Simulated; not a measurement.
# Thermal expansion of Au

Gold (Au) in the cubic space group Fm3̄m; a = 4.083 Å. Computed with PBEsol phonons in the quasi-harmonic approximation.

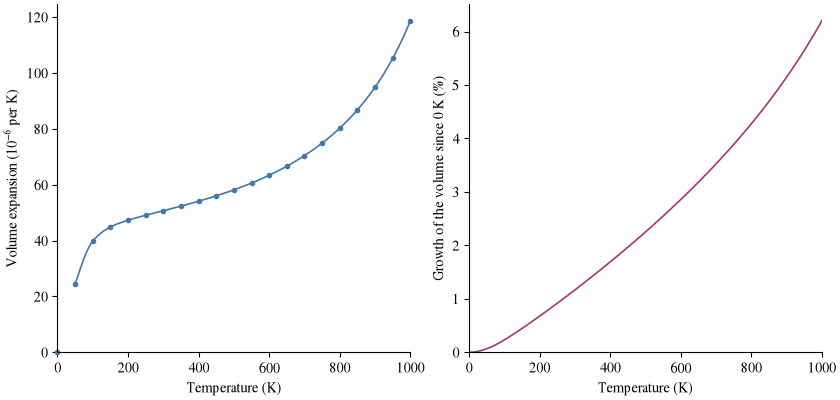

At 300 K the volume grows by 50.7 × 10⁻⁶ per kelvin, which is 16.9 × 10⁻⁶ for a length. From 0 to 1000 K the volume grows by 6.20 % in all. These are quasi-harmonic values: phonons at several volumes, no other anharmonic effects.

Wall times in the study that this comes from, which may hold more runs than are used here (unnamed code, PBEsol, Au, 1 atom), all on 4 threads of Intel Xeon at 2.70GHz, shared host:

| run | k-mesh | cutoff | q-mesh | wall time |
| --- | --- | --- | --- | --- |
| SCF | 8×8×8 | 420 eV | – | 0.6 s |
| cell relaxation | 18×18×18 | 420 eV | – | 7.2 s |
| cell relaxation | 20×20×20 | 420 eV | – | 6.7 s |
| cell relaxation | 20×20×20 | 550 eV | – | 6 s |
| DFPT phonons and thermal expansion | 20×20×20 | 550 eV | 4×4×4 | 52 min |
